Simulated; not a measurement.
# Na₂I: single-point calculation

The run: single-point calculation of Na₂I, multiplicity 2. Method and program: UKS PBE0-D4/def2-TZVP.

The geometry comes from this level: B3LYP-D4/def2-TZVP.

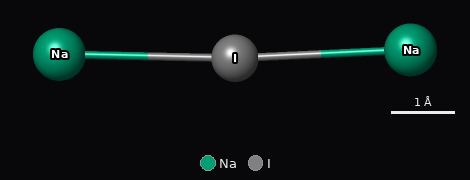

The structure (ball-and-stick view, seen on its broad side). Sticks mark near contacts.

**Key numbers**

| quantity | value |
| --- | --- |
| outcome | converged |
| total energy | −16930.3850 eV |
| mean-field energy | −16930.3406 eV |
| dispersion energy | −0.0443 eV |
| ⟨S²⟩ | 0.751 |
| SCF solution under orbital rotations | stable |
| HOMO (either spin) | −2.90 eV |
| LUMO (either spin) | −2.06 eV |
| hardware | 4 threads of Arm Neoverse V1, 95 GiB of memory available, shared host |
| wall time | 3.7 s (CPU time 14 s) |
| peak memory | 0.3 GiB |

**The input**
```yaml
crystal:
  periodic: [false, false, false]
  atoms:
    - {symbol: Na, position_ang: [-0.642366, 2.581734, 1.000721]}
    - {symbol: Na, position_ang: [0.695006, -2.583133, -0.961131]}
    - {symbol: I, position_ang: [-0.052640, 0.001399, -0.039590]}
basis:
  gaussian: {orbitals: def2-TZVP}
magnetization: {spin_polarized: true, initial_magnetization: 1}
hamiltonian: {xc: pbe0, dispersion: d4}
output: {orbitals: {seedname: orbitals}}
```

Launch command:
```bash
dft run in.yaml --threads 4 --pin off --events-out ev --progress --plain --max-ram 3916MiB
```

**The program's output**
```
Functional definition: PBE0
  name "PBE0"
  cite "Adamo & Barone, J. Chem. Phys. 110, 6158 (1999) doi:10.1063/1.478522"
  cite "Perdew, Burke & Ernzerhof, Phys. Rev. Lett. 77, 3865 (1996) doi:10.1103/PhysRevLett.77.3865"
  parent pbe
  parameter a = 0.25
  parameter kappa = 0.804
  parameter beta = 0.06672455060314922
  exchange = (1 - a)*pbe_x(kappa = kappa, mu = beta*pi^2/3) + a*exact_x
  correlation = pbe_c(beta = beta)
990 factors; their error is unknown
mean field evaluation 1: about -16929.2182 eV, gradient 9.4e0 eV
mean field evaluation 2: about -16929.3917 eV, gradient 1.1e1 eV
mean field evaluation 4: about -16930.0149 eV, gradient 1.5e-1 eV
mean field evaluation 8: about -16930.3406 eV, gradient 4.0e-2 eV
mean field evaluation 16: about -16930.3406 eV, gradient 1.4e-5 eV
mean field -16930.34060962 eV, -622.1785416063 hartree, gradient 1.4e-5 eV, S^2 0.751498; 2 other end points of the search recorded, 0 dependent functions left out
reference -16930.34064999 eV, -622.1785430899 hartree; 24, 23 occupied and 90, 91 virtual orbitals, 990 factors
Total energy: -16930.38498605 eV, -622.1801724104 hartree
```

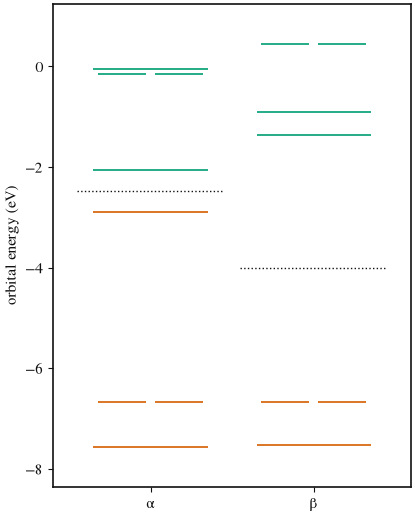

Orbital energies near the frontier for α and β spins; the dotted line parts filled from empty levels, and levels within 0.02 eV of each other stand side by side. α: highest filled −2.90 eV, lowest empty −2.06 eV, 0.84 eV apart; β: highest filled −6.67 eV, lowest empty −1.36 eV, 5.31 eV apart.
